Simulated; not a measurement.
# The complex S_P-In_B in BP (F-43m) at charge 0, part 2 of 2

How does the lattice of BP (F-43m) respond to S_P-In_B at charge 0, and which states lie at the filling edge? The model is a cell of 54 host atoms with 1 P and 1 B taken out and 1 S and 1 In put in.

Plane-wave PAW DFT, r2SCAN; relaxation and single points of a defect supercell.

So far: Set-up; Geometry, r2SCAN.

## (2) Geometry, r2SCAN (continued)

Level of this step: plane-wave PAW DFT, r2SCAN; relaxation of all atoms of a defect supercell; PAW set soft_1.

Step by step:

```tsv
step	energy less that of the first step (eV)	largest force component (eV/Å)
1	0.0000	9.4253
2	-7.5186	3.5079
3	-9.5177	0.2542
4	-9.5477	0.0260
5	-9.5481	0.0077
```

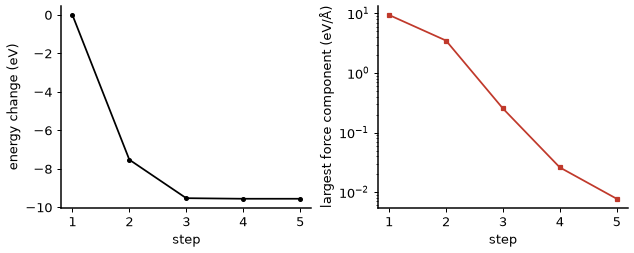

Energy and largest force along the relaxation.

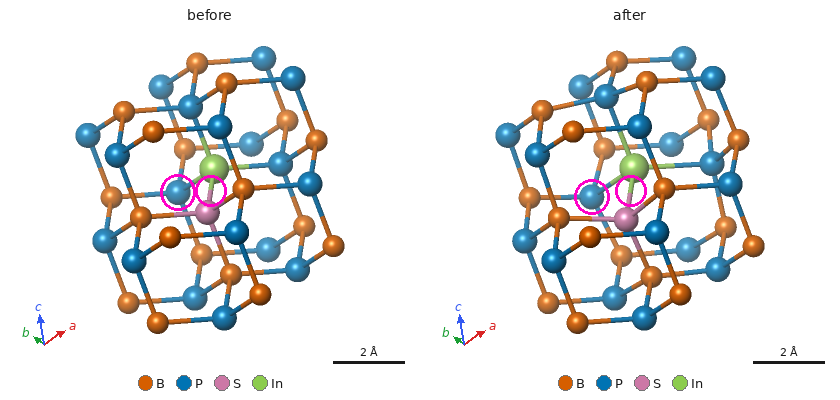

Before and after: the atoms that start within 5 Å of the centre. P16, which moves most, is ringed if it is among them. A ring with no atom in it marks the empty centre.

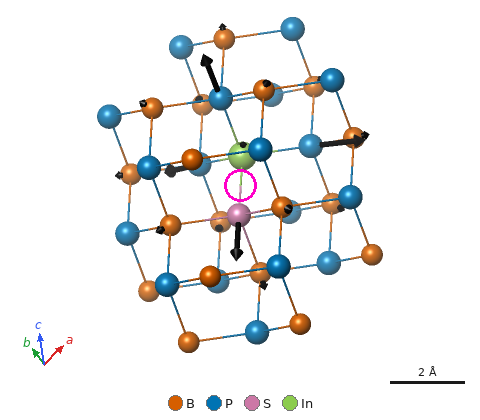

Displacements in the relaxation from the typed sites near the centre, exaggerated, the mean shift taken out; the longest in the cell stands for 0.34 Å. A ring marks the centre wherever it is empty.

The atoms that moved most (Å, from the sites as typed, ahead of the random displacement, the mean shift of all atoms taken out):

```tsv
atom	dx	dy	dz	length
P16	0.188	-0.204	0.188	0.336
P12	0.188	0.188	-0.204	0.336
P28	-0.204	0.188	0.188	0.336
S10	-0.187	-0.187	-0.187	0.324
B29	-0.046	0.021	-0.046	0.068
B17	0.021	-0.046	-0.046	0.068
B33	-0.046	-0.046	0.021	0.068
B21	-0.001	-0.038	0.042	0.057
```

The largest force component ends at 0.0077 eV/Å, within the tolerance of 0.02 eV/Å. The energy fell by 9.55 eV, counted from the randomly displaced start.

Neighbours of the ideal centre at the end:

```tsv
atom	distance (Å)
In35	1.027
S10	1.305
B33	2.534
B29	2.537
B17	2.545
P28	2.776
P16	2.784
P12	2.787
```

## (3) Levels and charges at this geometry

This run also reports how far each state near the gap is spread, and the spin density at the nuclei.

q0_M1.point/input.yaml

```yaml
crystal:
  checkpoint: "../q0_M1.relax.run"
  host: checkpoint
basis:
  ecutwfc: 500
  xc_grid: 2
hamiltonian:
  xc: r2scan
  pseudopotentials: { kind: paw, paw: { folder: soft_1 } }
kpoints:
  mp_grid: { grid: [2, 2, 2], shift: [0.5, 0.5, 0.5] }
magnetization:
  spin_polarized: true
  initial_magnetization: 1
  spin_locking: { lock_magnetization: hard }
scf:
  occupations: { method: fixed }
  max_iter: 60
output:
  forces: true
  eigenvalues: true
  charged_corrections:
    epsilon: 9.31
    static_epsilon: 9.42
    defect_position: [0.291667, 0.625, 0.625]
  eigenstates: { localisation: true }
  populations: true
  efg: {}
  band_densities: [{ bands: [v1, v1] }, { bands: [c1, c1] }]
  write_density: true
  write_potential: true
  volumetric_format: npy
  elf: true
checkpoint:
  read: "../q0_M1.relax.run"
  write: "../q0_M1.point.run"
  compress: false
  write_wavefunctions: false
  write_every: 100000
```

Run with:

```console
dft run input.yaml --threads 4 --pin off --max-ram 7536MiB --backend cpu --events-out ev --progress --plain --runs-dir out
```

Numbers of over 12 decimals in the logs are rounded to 6 here.

The log of the run:

```text
[...]
Warning: the atoms were moved onto the symmetric positions of the space group found under crystal.symmetry.tolerance 1.0e-5 (fractional; [...]
Warning: at least one further symmetry operation maps every atom of the structure, as the run holds it, onto an atom to within 2.08e-5 (fractional), and is not used: no operation is sought that the atoms, as the run holds them, miss by more than 2.00e-5, [...]
[...]
Warning: checkpoint.read: the run can stay near the saved state's solution: 47 site(s) moved relative to the saved geometry (max |Δs| = 3.804e-6 fractional); [...]
crystal.checkpoint: the structure is that of <dir>, a `relax` run, at its step 5: its result, under r2scan at a charge of 0 e; 54 atoms read, 0 with a starting moment; crystal.structure_sha256 for this input is
In: output.efg is read without spin–orbit coupling, which moves field gradients at and beside such atoms by some per cent and up to a factor of two; PAW files take it under magnetization.noncollinear and magnetization.spin_orbit
[...]
Crystal: 54 atoms, lattice volume = 630.129 Å³
Basis set: ecut = 500 eV, 16049 PW (Γ), exchange–correlation on 144×144×144 points (8 copies of the dense FFT grid, shifted against one another)
Bands: 168, of which v1, the nominal top of the filled ones, is band 114 counted from 1 (113 counted from 0)
Symmetry: 2 space group operations
[...]
k-points: 3 of 8 (time reversal used)
[...]
Starting moments: Σ|m| = 1 μB on 54 of 54 sites; this step starts from the density that it was given
[...]
SCF iter   1: F=—  HF=-30346.208276 eV  |F-HF|=—  |Δ(HF+E_count)|=         —  Δρ=8.86e-7 (↑8.66e-7 ↓8.86e-7)  dr2=2.52e-8  dr2_τ=7.24e-9  dr2_m=2.60e-10  M=1.000 μB ∫|m|=1.026 μB  β_m=1.20  ethr=2.02e-7  ⟨swp⟩=5.7  Hψ=6971  notcnv=0  defer=312
eigensolver tolerance schedule: the retry pair's looser diagonalisation over-reported the residual by 18190.47 of it (diagonalisation noise at an unbounded share of the residual, at the tolerance the schedule requests for it); [...]
[...]
SCF iter   2: F=—  HF=-30346.208058 eV  |F-HF|=—  |Δ(HF+E_count)|=   2.18e-4  Δρ=5.18e-7 (↑4.79e-7 ↓5.18e-7)  dr2=5.91e-9  dr2_τ=9.85e-11  dr2_m=1.58e-10  M=1.000 μB ∫|m|=1.026 μB  β_m=1.20  ethr=1.11e-11  ⟨swp⟩=22.7  Hψ=12197  notcnv=0  κ⁻¹=1.0e0(r=1)
SCF iter   3: F=-30346.208058 eV  HF=-30346.208058 eV  |F-HF|=8.44e-10  |Δ(HF+E_count)|=   1.04e-9  Δρ=3.87e-7 (↑3.73e-7 ↓3.87e-7)  dr2=3.49e-9  dr2_τ=1.56e-11  dr2_m=1.23e-11  M=1.000 μB ∫|m|=1.026 μB  ethr=2.60e-12  ⟨swp⟩=6.3  Hψ=4961  notcnv=0
SCF 1 converged in 3 iterations: F = -30346.208058 eV  dr2 = 3.49e-9
[...]
this state was not tested for a lower state beside it, because the mixer in use, unlike msr1, does not test its closes by its own steps (another_mixer; see scf.mixing.algorithm and scf.lower_state_search)
SCF converged after 3 iterations
Magnetization: 1.0000 μB (114.0000 up, 113.0000 down)
Absolute magnetization: 1.0276 μB (∫|ρ↑−ρ↓|, with the PAW one-centre terms)
[...]
Per-site moments (μB) at R_I (Å): [(0.00455545, 0.808055), (0.00305835, 0.787787), (0.0076767, 0.807904), [... 51 left out ...]
Free energy (F): -30346.208058 eV
[...]
Internal energy: -30346.208058 eV  (E = F + TS)
E sigma→0 (E₀):  -30346.208058 eV
Fermi energy:    11.207161 (↑ 11.207161, ↓ 9.739579) eV
[...]
--- Forces (eV/Å), atoms counted from 1 ---
  atom   1  B     -0.00064289     0.00041123     0.00041123
  atom   2  P     -0.00116242    -0.00008085    -0.00008085
  [... 7 atoms left out ...]
  atom  10  S      0.00698312     0.00687653     0.00687653
  [... 1 atom left out ...]
  atom  12  P      0.00196697     0.00179794    -0.00732550
  [... 3 atoms left out ...]
  atom  16  P      0.00196697    -0.00732550     0.00179794
  atom  17  B     -0.00327817     0.00318493     0.00318493
  [... 4 atoms left out ...]
  atom  22  P     -0.00065290    -0.00055454     0.00098751
  [... 3 atoms left out ...]
  atom  26  P     -0.00065290     0.00098751    -0.00055454
  [... 1 atom left out ...]
  atom  28  P     -0.00781372     0.00204046     0.00204046
  atom  29  B      0.00323770    -0.00331997     0.00347210
  [... 3 atoms left out ...]
  atom  33  B      0.00323770     0.00347210    -0.00331997
  [... 1 atom left out ...]
  atom  35  In    -0.00754591    -0.00722731    -0.00722731
  [... 19 atoms left out ...]
  max |Σ_I F_I| component: 3.85e-3 eV/Å
--- PAW observables at the nuclei: V_zz in 10²¹ V/m², potentials from the cell's mean, atoms counted from 1 ---
  [... 18 lines on atoms farther from the defect left out ...]
  atom  10  S  V_zz =    -9.065453   η = 0.0001   by run symmetry: allowed
            electrostatic potential = -1633.521330 V   contact ρ = 19866.304639 e/Å³   contact ρ_s (e/Å³): all electrons +1.408381, valence +1.388006
  [... 2 lines on atoms farther from the defect left out ...]
  atom  12  P  V_zz =    -3.067433   η = 0.2645   by run symmetry: allowed
[...]
atom  16  P  V_zz =    -3.067433   η = 0.2645   by run symmetry: allowed
[...]
atom  17  B  V_zz =    +1.354796   η = 0.2067   by run symmetry: allowed
[...]
atom  22  P  V_zz =    +1.054330   η = 0.5403   by run symmetry: allowed
[...]
atom  26  P  V_zz =    +1.054330   η = 0.5403   by run symmetry: allowed
[...]
atom  28  P  V_zz =    -3.067748   η = 0.2642   by run symmetry: allowed
[...]
atom  29  B  V_zz =    +1.354915   η = 0.2067   by run symmetry: allowed
[...]
atom  33  B  V_zz =    +1.354915   η = 0.2067   by run symmetry: allowed
[...]
atom  35  In V_zz =   +23.176387   η = 0.0002   by run symmetry: allowed
[...]
--- Band table (eV; the first three rows and the last of 6) ---
[...]
[... further k-points left out ...]
--- Löwdin populations: 54 sites ---
  site symbol       q [e]    m [muB]
     0      B      3.6417     0.0127
     1      P      4.2636     0.0102
  [... 7 atoms left out ...]
     9      S      5.4540     0.0304
  [... 1 atom left out ...]
    11      P      4.5274     0.0091
  [... 3 atoms left out ...]
    15      P      4.5274     0.0091
    16      B      3.5863     0.0510
  [... 4 atoms left out ...]
    21      P      4.3031     0.0120
  [... 3 atoms left out ...]
    25      P      4.3031     0.0120
  [... 1 atom left out ...]
    27      P      4.5274     0.0091
    28      B      3.5863     0.0511
  [... 3 atoms left out ...]
    32      B      3.5863     0.0511
  [... 1 atom left out ...]
    34     In     12.6607     0.0259
  [... 19 atoms left out ...]
  spilling = 0.008698 (of n_electrons = 227.000000)
--- Band densities, each state counted as filled ---
  window                                       electrons  max residual (eV)  cut levels
  bands: [v1, v1]                    1.000000 + 1.000000             3.3e-4           0
  bands: [c1, c1]                    1.000000 + 1.000000             2.2e-4           2
```

Wall time 86 s (4 threads of Arm Neoverse V1, shared host); peak memory 3.1 GiB.

States next to the filling edge at the first k-point, on the run's own zero (eigenstates.tsv). The participation number counts the atoms that a state is spread over, of 54; bands count from 0.

```tsv
spin	band	energy (eV)	occupation	participation	largest share on	share
down	107	8.180	1.00	44.5	P30	0.04
down	108	8.695	1.00	50.2	S10	0.04
down	109	8.804	1.00	38.0	P28	0.07
down	110	8.804	1.00	38.0	P12	0.05
down	111	9.740	1.00	22.0	P12	0.10
down	112	9.740	1.00	22.0	P28	0.13
down	113	11.247	0.00	40.0	S10	0.06
down	114	11.460	0.00	52.4	S10	0.03
down	115	11.460	0.00	52.4	S10	0.03
down	116	11.627	0.00	40.8	S10	0.06
down	117	11.744	0.00	48.1	P22	0.03
up	108	8.667	1.00	50.6	S10	0.04
up	109	8.787	1.00	38.0	P28	0.07
up	110	8.787	1.00	38.0	P12	0.05
up	111	9.724	1.00	22.2	P12	0.10
up	112	9.724	1.00	22.2	P28	0.13
up	113	11.133	1.00	33.7	S10	0.07
up	114	11.413	0.00	52.0	S10	0.03
up	115	11.413	0.00	52.0	S10	0.03
up	116	11.545	0.00	43.7	S10	0.05
up	117	11.698	0.00	47.3	P22	0.03
up	118	11.698	0.00	47.3	P6	0.03
```

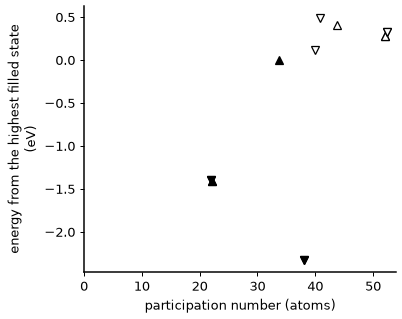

States next to the filling edge at the first k-point: energy against spread. Filled marks are occupied, open marks empty; triangles up and down are the spins.

Under r2SCAN at the first k-point of a 2×2×2 shifted mesh, the highest filled state is spin up, spread over 34 of 54 atoms, and the lowest empty one, 0.11 eV above it, is spin down, spread over 40 of 54 atoms.

Löwdin populations of the atoms near the centre, and their excess over far atoms of the same element, which can also hold differences between inequivalent host sites (the log counts sites from 0):

```tsv
atom	distance from the centre (Å)	electrons	excess
In35	1.03	12.661	-
S10	1.30	5.454	-
B33	2.53	3.586	-0.054
B29	2.54	3.586	-0.054
B17	2.54	3.586	-0.054
P28	2.78	4.527	0.237
P16	2.78	4.527	0.237
P12	2.79	4.527	0.237
```

The atoms' spheres hold 0.30 of the 1 μB, none over 0.03 μB.

Contact couplings A = (2/3) μ0 ge μB gN μN ρs / (2S h), for each element's most abundant magnetic isotope:

```tsv
atom	isotope	distance from the centre (Å)	contact spin density (e/Å³)	A (MHz)
In35	115In	1.03	3.16	460.7
S10	33S	1.30	1.41	71.7
P36	31P	5.64	0.234	62.9
P4	31P	4.05	0.174	46.7
P8	31P	4.05	0.174	46.7
P46	31P	4.05	0.174	46.7
B29	11B	2.54	0.194	41.3
B33	11B	2.53	0.194	41.3
B17	11B	2.54	0.194	41.3
P18	31P	4.64	0.149	40.1
```

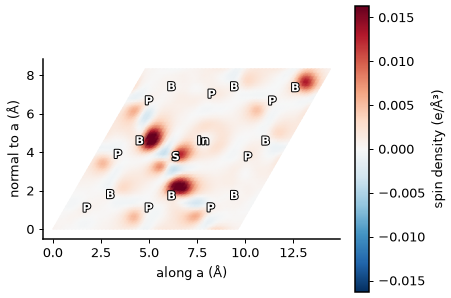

Spin density in the ac plane at fractional y = 0.625, through the centre, with atoms of P and S and B and In within 0.45 Å of it.

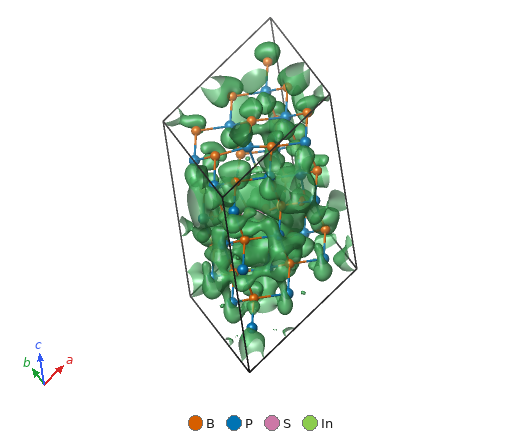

Surfaces of spin density = ±0.0024 e/Å³, which hold about 50 % of the integral of its size. The two colours are the two signs.

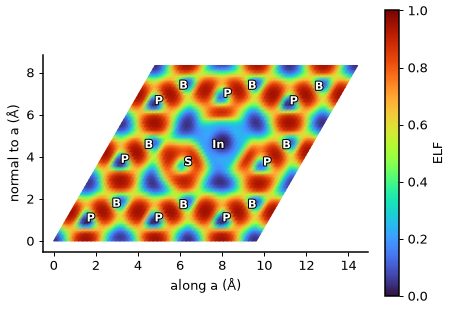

ELF in the ac plane at fractional y = 0.625, through the centre, with atoms of P and S and B and In within 0.45 Å of it. It is the smooth field of the valence electrons, not physical close to the nuclei.

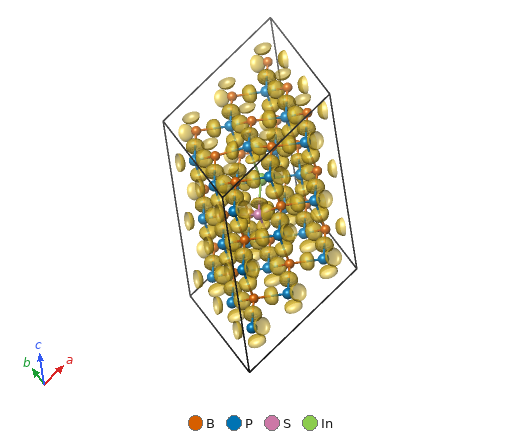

Surface of ELF = 0.85.

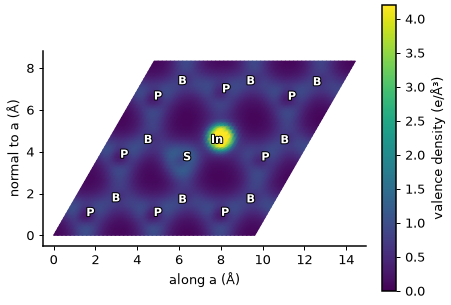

Valence density in the ac plane at fractional y = 0.625, through the centre, with atoms of P and S and B and In within 0.45 Å of it. It is the smooth field of the valence electrons, not physical close to the nuclei.

From the caveats of place-levels on the r2SCAN run of this state at a 2×2×2 shifted mesh, each cut to its opening words:

- charge 0 (1 μB): the far atoms show a dipole or second moment of the defect's charge, for which the correction takes or leaves out 0.141 eV: further moments aren't read, and [...]
- charge 0 (1 μB): flagged: stability check not made

## (4) Outcome

- charge: 0
- total moment: 1.00 μB, locked in the input
- energy gained in the first finished relaxation of this state as set up: 9.55 eV, from the randomly displaced start
- largest displacement from the ideal sites: 0.34 Å
- atoms nearest to the centre: In 1.03, S 1.30, B 2.53, B 2.54, B 2.54, P 2.78, P 2.78, P 2.79 Å
- highest filled state at the first k-point: spin up, spread over 34 of 54 atoms
- lowest empty state at the first k-point: 0.11 eV above it, spin down, spread over 40 of 54 atoms

At charge 0 the cell relaxes by 9.55 eV from its start (a figure that depends in part on that start) in its first finished relaxation; after the last one (r2SCAN) atoms stand up to 0.34 Å from the ideal sites; at the first k-point the highest filled state is spread over 34 of 54 atoms and the lowest empty one lies 0.11 eV above it. place-levels (r2SCAN) holds charge 0 at 1 μB, and puts (+1/0) at 1.37 eV and (0/−1) at 1.45 eV (with band filling) above the valence top, with a gap of 1.41 eV. The energy fell by 9.548 eV from the randomly displaced start; against the sites as typed, P16 ends farthest off, by 0.34 Å, once the mean shift is taken out. Under r2SCAN the spin or a carrier reads as spread out; as far as it is, those hyperfine couplings shrink as the cell grows and aren't those of a centre alone. Limits: r2SCAN makes the gap too small and tends to spread out bound carriers; spin–orbit coupling, which can matter with heavy atoms, is left out.

[Logs are printed without paths, hosts, clocks, repeated set-up lines and the standing remarks that a program may print on its own settings, such as how far it seeks lower states.]

[Hosts, paths, dates, database ids (printed as entryN), source tags and the programs' standing remarks are cut or masked in the printed files.]

[A defect's name tells the site on which it was built; relaxed atoms can leave that site.]

[For some hosts the program warned that the k-mesh of the response run may be too coarse for force constants and the static dielectric constant; such warnings are not shown here.]
